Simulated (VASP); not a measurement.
# The defect H_Cl in a supercell of LiCl (Fm-3m), part 4 of 9

Aim: the formation energy and local structure of the defect H_Cl in LiCl (Fm-3m). The start is a computed cell from the Materials Project.

VASP 6.6.1, plane waves and PAW; the level of theory is named at each step.

So far. Step 2 (The host at zero pressure): The run ended after 2 ionic steps, 0.000 eV below its first step, once forces and stress met EDIFFG = -0.02. Step 4 (The supercell without the defect): The perfect cell has a gap of 6.30 eV on this mesh, with its valence-band top at 0.620 eV, and charged states follow.

## Step 5: Relaxing the atoms

This step: PBEsol; plane waves and PAW (Cl) (VASP 6.6.1).

System of this step: Cl2. The cell holds 2 atoms: 2 Cl. Its edges and angles: a = 11.000 Å, b = 11.500 Å, c = 14.000 Å, α = 90.0°, β = 90.0°, γ = 90.0°. Vacuum lies along a, b and c.

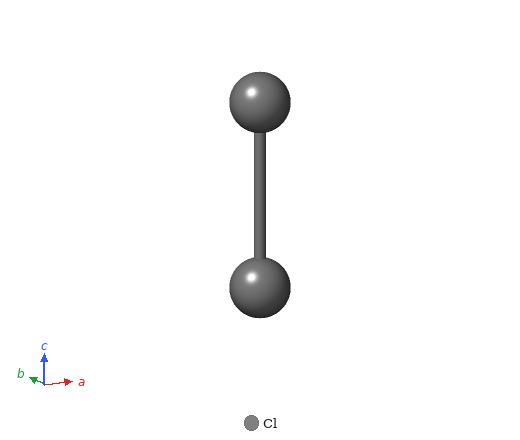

The cell of this step (chlorine grey).

The reference for Cl is the Cl2 molecule, relaxed in a box at the cutoff of the large cell.

The input, INCAR:

```
SYSTEM = Cl
PREC = Normal
ENCUT = 300
EDIFF = 1E-05
NELM = 120
ISMEAR = 0
SIGMA = 0.01
LREAL = Auto
ALGO = Fast
GGA = PS
NBANDS = 13
LORBIT = 11
LWAVE = .FALSE.
LCHARG = .FALSE.
NCORE = 4
IBRION = 2
NSW = 20
ISIF = 2
EDIFFG = -0.03
POTIM = 0.4
MAXMIX = 40
ISYM = 0
```

The input, POSCAR:

```
Cl
1.0
   11.0000000000      0.0000000000      0.0000000000
    0.0000000000     11.5000000000      0.0000000000
    0.0000000000      0.0000000000     14.0000000000
Cl
2
Direct
    0.5000000000      0.5000000000      0.4289285700
    0.5000000000      0.5000000000      0.5710714300
```

The input, KPOINTS:

```
Automatic mesh
0
Gamma
1 1 1
0 0 0
```

PAW data sets: Cl (PBE family, release 64).

The run is started by

```console
$ mpirun -np 4 vasp_gam
```

The log of the run:

```text
[banner, memory and clock lines left out]
running    4 mpi-ranks, on    1 nodes
 distrk:  each k-point on    4 cores,    1 groups
 distr:  one band on    4 cores,    1 groups

 POSCAR found type information on POSCAR Cl
 POSCAR found :  1 types and       2 ions
|                                                                             |
|               ----> ADVICE to this user running VASP <----                  |
|                                                                             |
|     You have a (more or less) 'small supercell' and for smaller cells       |
|     it is recommended to use the reciprocal-space projection scheme!        |
|     The real-space optimization is not efficient for small cells and it     |
|     is also less accurate ...                                               |
|     Therefore, set LREAL=.FALSE. in the INCAR file.                         |
|                                                                             |

 [... a notice as in an earlier step ...]

 LDA part: xc-table for (Slater+PW92), standard interpolation
 POSCAR, INCAR and KPOINTS ok, starting setup
 FFT: planning ... GRIDC
 FFT: planning ... GRID_SOFT
 FFT: planning ... GRID
 WAVECAR not read
 entering main loop
       N       E                     dE             d eps       ncg     rms          rms(c)
DAV:   1     0.132349268107E+03    0.13235E+03   -0.20814E+03    34   0.352E+02
DAV:   2     0.266034261074E+02   -0.10575E+03   -0.10421E+03    47   0.835E+01
DAV:   3    -0.330534194728E+01   -0.29909E+02   -0.29884E+02    44   0.700E+01
DAV:   4    -0.411677519053E+01   -0.81143E+00   -0.81140E+00    31   0.125E+01
DAV:   5    -0.412569923044E+01   -0.89240E-02   -0.89240E-02    34   0.140E+00    0.113E+01
RMM:   6    -0.389482552280E+01    0.23087E+00   -0.12827E-01    26   0.228E+00    0.689E+00
RMM:   7    -0.381261118524E+01    0.82214E-01   -0.33092E-01    26   0.374E+00    0.395E-01
RMM:   8    -0.381294818959E+01   -0.33700E-03   -0.34384E-02    26   0.145E+00    0.118E-01
RMM:   9    -0.381353685495E+01   -0.58867E-03   -0.61714E-03    27   0.528E-01    0.857E-02
RMM:  10    -0.381439609720E+01   -0.85924E-03   -0.82153E-04    28   0.180E-01    0.276E-02
RMM:  11    -0.381496392417E+01   -0.56783E-03   -0.15589E-04    26   0.828E-02    0.192E-02
RMM:  12    -0.381561798600E+01   -0.65406E-03   -0.86307E-05    25   0.528E-02    0.101E-02
RMM:  13    -0.381589586036E+01   -0.27787E-03   -0.39888E-05    24   0.311E-02    0.121E-02
RMM:  14    -0.381631459214E+01   -0.41873E-03   -0.45105E-05    24   0.309E-02    0.483E-03
RMM:  15    -0.381634269274E+01   -0.28101E-04   -0.16674E-05    21   0.169E-02    0.492E-03
RMM:  16    -0.381643014080E+01   -0.87448E-04   -0.52246E-06    19   0.121E-02    0.307E-03
RMM:  17    -0.381643064086E+01   -0.50006E-06   -0.75020E-07    17   0.509E-03
   1 F= -.38164306E+01 E0= -.38164306E+01  d E =-.381643E+01
 curvature:   0.00 expect dE= 0.000E+00 dE for cont linesearch  0.000E+00
 trial: gam= 0.00000 g(F)=  0.270E-02 g(S)=  0.000E+00 ort = 0.000E+00 (trialstep = 0.100E+01)
 search vector abs. value=  0.270E-02
 bond charge predicted
       N       E                     dE             d eps       ncg     rms          rms(c)
DAV:   1    -0.381650224085E+01   -0.72100E-04   -0.23169E-01    26   0.239E+00    0.759E-01
RMM:   2    -0.381597783165E+01    0.52441E-03   -0.83847E-03    26   0.623E-01    0.259E-01
RMM:   3    -0.381705107963E+01   -0.10732E-02   -0.15917E-03    26   0.284E-01    0.121E-01
RMM:   4    -0.381698583832E+01    0.65241E-04   -0.33295E-04    26   0.130E-01    0.438E-02
RMM:   5    -0.381711355766E+01   -0.12772E-03   -0.70036E-05    26   0.559E-02    0.348E-02
RMM:   6    -0.381712778806E+01   -0.14230E-04   -0.19398E-05    20   0.283E-02    0.151E-02
RMM:   7    -0.381714195202E+01   -0.14164E-04   -0.11083E-05    20   0.182E-02    0.864E-03
RMM:   8    -0.381714893772E+01   -0.69857E-05   -0.19097E-06    18   0.889E-03
   2 F= -.38171489E+01 E0= -.38171489E+01  d E =-.718297E-03
 trial-energy change:   -0.000718  1 .order   -0.000633   -0.002701    0.001436
 step:   0.6799(harm=  0.6529)  dis= 0.00491  next Energy=    -3.817376 (dE=-0.945E-03)
 bond charge predicted
       N       E                     dE             d eps       ncg     rms          rms(c)
DAV:   1    -0.381731447378E+01   -0.17252E-03   -0.23886E-02    26   0.770E-01    0.241E-01
RMM:   2    -0.381736491275E+01   -0.50439E-04   -0.56664E-04    26   0.171E-01    0.340E-02
RMM:   3    -0.381736977391E+01   -0.48612E-05   -0.81265E-05    23   0.633E-02
   3 F= -.38173698E+01 E0= -.38173698E+01  d E =-.939133E-03
 curvature:  -0.32 expect dE=-0.688E-07 dE for cont linesearch -0.685E-07
 trial: gam=-0.00876 g(F)=  0.212E-06 g(S)=  0.000E+00 ort = 0.239E-04 (trialstep = 0.936E+00)
 search vector abs. value=  0.815E-09
 reached required accuracy - stopping structural energy minimisation
```

Run time: 9.2 s. Hardware: 4 MPI ranks of AMD EPYC 7R43, shared host; peak memory 0.62 GiB; 34 s of CPU time.

Parts of OUTCAR (step 5):

```text
   k-points           NKPTS =      1   k-points in BZ     NKDIM =      1   number of bands    NBANDS=     13

   ENCUT  =  300.0 eV  22.05 Ry    4.70 a.u.  15.53 16.24 19.77*2*pi/ulx,y,z

   NELECT =      14.0000    total number of electrons

 E-fermi :  -6.9675

 k-point     1 :       0.0000    0.0000    0.0000
  band No.  band energies     occupation
    ...
      3     -11.7947      2.00000
      4      -9.7780      2.00000
      5      -9.7780      2.00000
      6      -7.0161      2.00000
      7      -7.0161      2.00000
      8      -3.9364      0.00000
      9      -0.2889      0.00000
     10       0.5708      0.00000
     11       0.5871      0.00000
     12       0.9205      0.00000
    ...

  Total       -0.2285189     -0.2252760     -0.1633855     -0.0000163     -0.0000381      0.0000567
  in kB       -0.2067351     -0.2038013     -0.1478106     -0.0000147     -0.0000345      0.0000513
  external PRESSURE =      -0.1861156 kB  Pullay stress =       0.0000000 kB

 POSITION                                       TOTAL-FORCE (eV/Angst)
 -----------------------------------------------------------------------------------
      5.50000      5.75000      6.00991        -0.000081      0.000049      0.001654
      5.50000      5.75000      7.99009         0.000081     -0.000049     -0.001654
 -----------------------------------------------------------------------------------
    total drift:                                0.000022      0.000111      0.000045

  FREE ENERGIE OF THE ION-ELECTRON SYSTEM (eV)
  ---------------------------------------------------
  free  energy   TOTEN  =        -3.8173697739 eV

  energy  without entropy=       -3.8173697739  energy(sigma->0) =       -3.81736977

[... 1 part as in an earlier step ...]

[... 7 further parts left out ...]
```

CONTCAR:

```
Cl
   1.00000000000000
    11.0000000000000000    0.0000000000000000    0.0000000000000000
     0.0000000000000000   11.5000000000000000    0.0000000000000000
     0.0000000000000000    0.0000000000000000   14.0000000000000000
  Cl
     2
Direct
     0.5000000291155045    0.4999999797153409    0.4292792205379287
     0.4999999708844955    0.5000000202846591    0.5707207794620712
```

Step by step:

```csv
step,energy less that of the first step (eV),largest force (eV/Å)
1,0.0000,0.1871
2,-0.0007,0.0995
3,-0.0009,0.0017
```

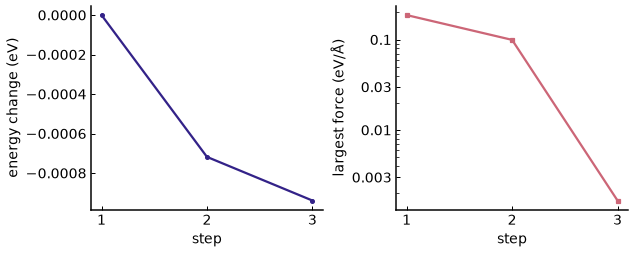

Energy and largest force along the relaxation.

Numbers from this step:

- electronic cycles: 28
- electrons: 14
- free energy (TOTEN): -3.817 eV
- gap between the highest filled and lowest empty level: 3.080 eV

The run ended after 3 ionic steps, 0.001 eV below its first step, once the forces on the free atoms met EDIFFG = -0.03.

Energy at zero smearing: -3.81737 eV.

## Step 6: Relaxing the atoms

This step: PBEsol; plane waves and PAW (H) (VASP 6.6.1).

System of this step: H2. The cell holds 2 atoms: 2 H. Cell: a = 11.000 Å, b = 11.500 Å, c = 13.000 Å, α = 90.0°, β = 90.0°, γ = 90.0°. Vacuum lies along a, b and c.

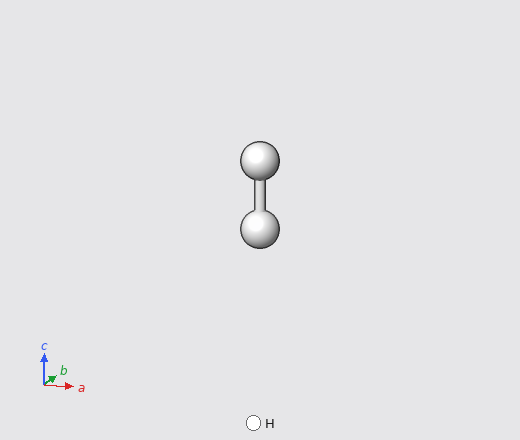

The cell of this step (hydrogen white).

The reference for H is the H2 molecule, relaxed in a box at the cutoff of the large cell.

INCAR, as its differences from that of step 5:

```diff
@@ -1,2 +1,2 @@
-SYSTEM = Cl
+SYSTEM = H
 PREC = Normal
@@ -10,3 +10,3 @@
 GGA = PS
-NBANDS = 13
+NBANDS = 7
 LORBIT = 11
```

The input, POSCAR:

```
H
1.0
   11.0000000000      0.0000000000      0.0000000000
    0.0000000000     11.5000000000      0.0000000000
    0.0000000000      0.0000000000     13.0000000000
H
2
Direct
    0.5000000000      0.5000000000      0.4715384600
    0.5000000000      0.5000000000      0.5284615400
```

KPOINTS is that of step 5.

PAW data sets: H (PBE family, release 64).

The run is started by

```console
$ mpirun -np 4 vasp_gam
```

The log of the run:

```text
[banner, memory and clock lines left out]
running    4 mpi-ranks, on    1 nodes
 distrk:  each k-point on    4 cores,    1 groups
 distr:  one band on    4 cores,    1 groups

 POSCAR found type information on POSCAR H
 POSCAR found :  1 types and       2 ions
 [... a notice as in an earlier step ...]

 [... a notice as in an earlier step ...]

 LDA part: xc-table for (Slater+PW92), standard interpolation
 POSCAR, INCAR and KPOINTS ok, starting setup
 FFT: planning ... GRIDC
 FFT: planning ... GRID_SOFT
 FFT: planning ... GRID
 WAVECAR not read
 entering main loop
       N       E                     dE             d eps       ncg     rms          rms(c)
DAV:   1    -0.269637378008E+01   -0.26964E+01   -0.46733E+02    21   0.948E+01
DAV:   2    -0.709822623315E+01   -0.44019E+01   -0.44019E+01    21   0.269E+01
DAV:   3    -0.711108322801E+01   -0.12857E-01   -0.12857E-01    28   0.200E+00
DAV:   4    -0.711108418525E+01   -0.95724E-06   -0.95724E-06    14   0.178E-02
DAV:   5    -0.711108418882E+01   -0.35735E-08   -0.35731E-08    21   0.116E-03    0.442E+00
RMM:   6    -0.668922460642E+01    0.42186E+00   -0.15469E-01    14   0.148E+00    0.246E+00
RMM:   7    -0.646380355041E+01    0.22542E+00   -0.41349E-01    14   0.255E+00    0.325E-01
RMM:   8    -0.646823140041E+01   -0.44279E-02   -0.90582E-03    14   0.473E-01    0.305E-01
RMM:   9    -0.646431245291E+01    0.39189E-02   -0.54290E-03    14   0.320E-01    0.594E-02
RMM:  10    -0.646727131219E+01   -0.29589E-02   -0.30201E-03    14   0.210E-01    0.570E-02
RMM:  11    -0.646748575547E+01   -0.21444E-03   -0.14487E-04    14   0.603E-02    0.334E-02
RMM:  12    -0.646892791918E+01   -0.14422E-02   -0.38283E-04    14   0.699E-02    0.249E-02
RMM:  13    -0.646905348825E+01   -0.12557E-03   -0.17552E-05    14   0.159E-02    0.322E-03
RMM:  14    -0.646927146375E+01   -0.21798E-03   -0.16498E-05    14   0.149E-02    0.717E-03
RMM:  15    -0.646928965006E+01   -0.18186E-04   -0.16539E-06    13   0.466E-03    0.929E-04
RMM:  16    -0.646932875727E+01   -0.39107E-04   -0.10390E-06    13   0.405E-03    0.161E-03
RMM:  17    -0.646933378155E+01   -0.50243E-05    0.00000E+00    12   0.118E-03
   1 F= -.64693338E+01 E0= -.64693338E+01  d E =-.646933E+01
 curvature:   0.00 expect dE= 0.000E+00 dE for cont linesearch  0.000E+00
 trial: gam= 0.00000 g(F)=  0.339E-01 g(S)=  0.000E+00 ort = 0.000E+00 (trialstep = 0.100E+01)
 search vector abs. value=  0.339E-01
 bond charge predicted
       N       E                     dE             d eps       ncg     rms          rms(c)
DAV:   1    -0.646385330296E+01    0.54755E-02   -0.74797E-01    14   0.456E+00    0.405E-01
RMM:   2    -0.645981740677E+01    0.40359E-02   -0.36238E-03    14   0.253E-01    0.171E-01
RMM:   3    -0.646014550378E+01   -0.32810E-03   -0.28513E-03    14   0.193E-01    0.226E-02
RMM:   4    -0.646029225025E+01   -0.14675E-03   -0.12761E-04    14   0.586E-02    0.593E-03
RMM:   5    -0.646036898089E+01   -0.76731E-04   -0.11889E-05    14   0.195E-02    0.110E-03
RMM:   6    -0.646040228988E+01   -0.33309E-04   -0.27666E-06    13   0.770E-03    0.184E-03
RMM:   7    -0.646042277919E+01   -0.20489E-04   -0.26253E-06    13   0.634E-03    0.334E-03
RMM:   8    -0.646042848173E+01   -0.57025E-05   -0.72577E-07    13   0.281E-03
   2 F= -.64604285E+01 E0= -.64604285E+01  d E =0.890530E-02
 trial-energy change:    0.008905  1 .order    0.006620   -0.033896    0.047135
 step:   0.3785(harm=  0.4183)  dis= 0.00968  next Energy=    -6.475625 (dE=-0.629E-02)
 bond charge predicted
       N       E                     dE             d eps       ncg     rms          rms(c)
DAV:   1    -0.647686040831E+01   -0.16438E-01   -0.28241E-01    14   0.276E+00    0.244E-01
RMM:   2    -0.647557733659E+01    0.12831E-02   -0.35174E-03    14   0.217E-01    0.499E-03
RMM:   3    -0.647560730626E+01   -0.29970E-04   -0.13759E-04    14   0.547E-02    0.689E-03
RMM:   4    -0.647561256795E+01   -0.52617E-05   -0.10172E-05    14   0.162E-02
   3 F= -.64756126E+01 E0= -.64756126E+01  d E =-.627879E-02
 curvature:  -0.21 expect dE=-0.118E-06 dE for cont linesearch -0.118E-06
 trial: gam= 0.00000 g(F)=  0.567E-06 g(S)=  0.000E+00 ort =-0.139E-03 (trialstep = 0.876E+00)
 search vector abs. value=  0.567E-06
 reached required accuracy - stopping structural energy minimisation
```

Wall time 6.6 s (4 MPI ranks); peak memory 0.58 GiB.

Parts of OUTCAR (step 6):

```text
   k-points           NKPTS =      1   k-points in BZ     NKDIM =      1   number of bands    NBANDS=      7

   ENCUT  =  300.0 eV  22.05 Ry    4.70 a.u.  15.53 16.24 18.36*2*pi/ulx,y,z

   NELECT =       2.0000    total number of electrons

 E-fermi : -10.0291

 k-point     1 :       0.0000    0.0000    0.0000
  band No.  band energies     occupation
      1     -10.0949      2.00000
      2      -0.1262      0.00000
      3       0.2767      0.00000
      4       0.7812      0.00000
      5       0.7931      0.00000
      6       0.8674      0.00000
    ...

  Total       -0.3178236     -0.3198327     -0.3480453     -0.0000000      0.0000000      0.0000000
  in kB       -0.3096441     -0.3116015     -0.3390880     -0.0000000      0.0000000      0.0000000
  external PRESSURE =      -0.3201112 kB  Pullay stress =       0.0000000 kB

 POSITION                                       TOTAL-FORCE (eV/Angst)
 -----------------------------------------------------------------------------------
      5.50000      5.75000      6.12032        -0.000000     -0.000000      0.002710
      5.50000      5.75000      6.87968         0.000000      0.000000     -0.002710
 -----------------------------------------------------------------------------------
    total drift:                                0.000000     -0.000000     -0.000005

  FREE ENERGIE OF THE ION-ELECTRON SYSTEM (eV)
  ---------------------------------------------------
  free  energy   TOTEN  =        -6.4756125679 eV

  energy  without entropy=       -6.4756125679  energy(sigma->0) =       -6.47561257

[... 2 parts as in an earlier step ...]

[... 6 further parts left out ...]
```

Step by step:

```csv
step,energy less that of the first step (eV),largest force (eV/Å)
1,0.0000,0.6627
2,0.0089,0.9215
3,-0.0063,0.0027
```

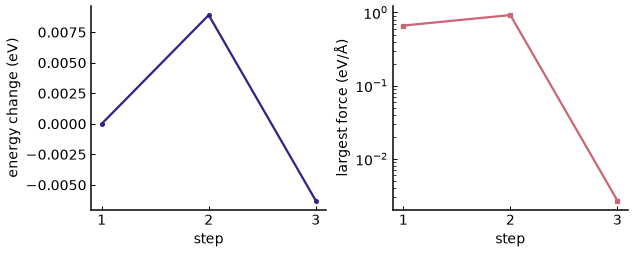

Energy and largest force along the relaxation.

Final coordinates:

```
H
1.0
    11.00000    0.00000    0.00000
     0.00000   11.50000    0.00000
     0.00000    0.00000   13.00000
H
2
Direct
  0.50000 0.50000 0.47079
  0.50000 0.50000 0.52921
```

This step gave:

```
electronic cycles                                     : 29
electrons                                             : 2
free energy (TOTEN)                                   : -6.476 eV
gap between the highest filled and lowest empty level : 9.969 eV
```

The run ended after 3 ionic steps, 0.006 eV below its first step, once the forces on the free atoms met EDIFFG = -0.03.

Energy at zero smearing: -6.47561 eV.

(Part 4 of 9 ends here.)

[Lines on the potential files, build, host, timing and source positions are cut from VASP's logs without a mark.]

[Logs are printed without paths, hosts, clocks, repeated set-up lines and the standing remarks that a program may print on its own settings, such as how far it seeks lower states.]

[Hosts, paths, dates, database ids (printed as entryN), source tags and the programs' standing remarks are cut or masked in the printed files.]

[Runs that stopped without an error message from VASP are left out.]

[In band tables of VASP the shares of atoms and orbitals are scaled to a sum of 1 inside the atoms' spheres.]
